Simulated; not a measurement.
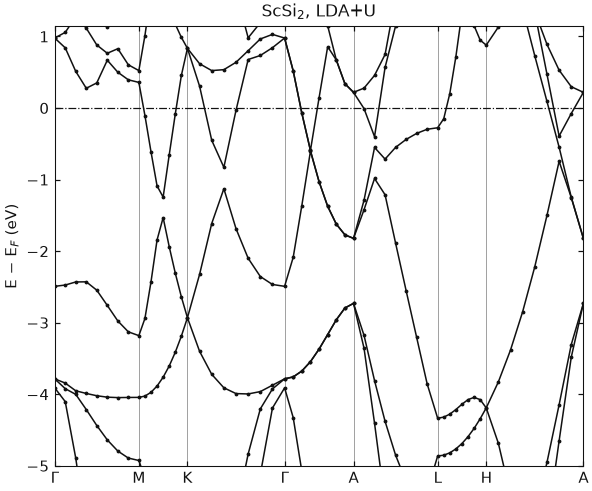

Band structure. Energies are counted from the Fermi level. The path runs straight from each named point to the next.

Q: Which Bravais lattice do the labels of the path belong to?

A: A hexagonal (primitive) lattice: the path Γ–M–K–Γ–A–L–H–A runs through the special points of its Brillouin zone.

This input was run:

```yaml
crystal:
  lattice:
    - [3.3976430262, 0.0, 0.0]
    - [-1.6988215131, 2.9424451737, 0.0]
    - [0.0, 0.0, 3.5925897572]
  atoms:
    - { symbol: Sc, position: [0.0, 0.0, 0.0] }
    - { symbol: Si, position: [0.6666666667, 0.3333333333, 0.5] }
    - { symbol: Si, position: [0.3333333333, 0.6666666667, 0.5] }
kpoints:
  mp_grid: { grid: [8, 8, 7] }
  band_path:
    path:
      - [0.0, 0.0, 0.0]
      - [0.5, 0.0, 0.0]
      - [0.3333333333, 0.3333333333, 0.0]
      - [0.0, 0.0, 0.0]
      - [0.0, 0.0, 0.5]
      - [0.5, 0.0, 0.5]
      - [0.3333333333, 0.3333333333, 0.5]
      - [0.0, 0.0, 0.5]
    npoints: 8
scf:
  occupations: { method: cold, width: 0.05 }
hamiltonian:
  xc: lda
  pseudopotentials:
    kind: all_electron
    lapw: { basis_error: 0.001 }
    nuclear_model: point
  hubbard:
    sites: [{ species: Sc, l: d, u_eff: 6 }]
    double_counting: fll
    projectors: atomic
output:
  forces: true
  stress: true
  eigenvalues: true
```

System: AlB2-type ScSi2, space group P6/mmm (No. 191), 3 atoms in the cell, volume scaled by a factor 0.8.

Method: LDA, Sc d U = 6 eV, all-electron LAPW, point nuclei, no spin polarisation, no spin-orbit coupling, 8×8×7 k mesh, cold smearing of 0.05 eV.

Q: Metal, semiconductor or insulator?

A: A metal: bands cross the Fermi level along this path.

Q: Which levels at K lie nearest to the Fermi level?

A: At K the nearest levels lie 2.93 eV below and 0.83 eV above the Fermi level.

U is the effective U less J, on atomic orbitals that reach past the spheres. The cell is at 84 GPa in this functional.

The LDA+U band structure behind this (3 atoms in its input) took 21 s on 2 threads of Arm Neoverse N1, with a peak memory of 0.37 GiB. The command was `dft run input.yaml --threads 2 --pin off --max-ram 5120MiB --backend cpu --events-out ev --progress --plain --runs-dir out`. The host was shared with other jobs. The program was a development build.
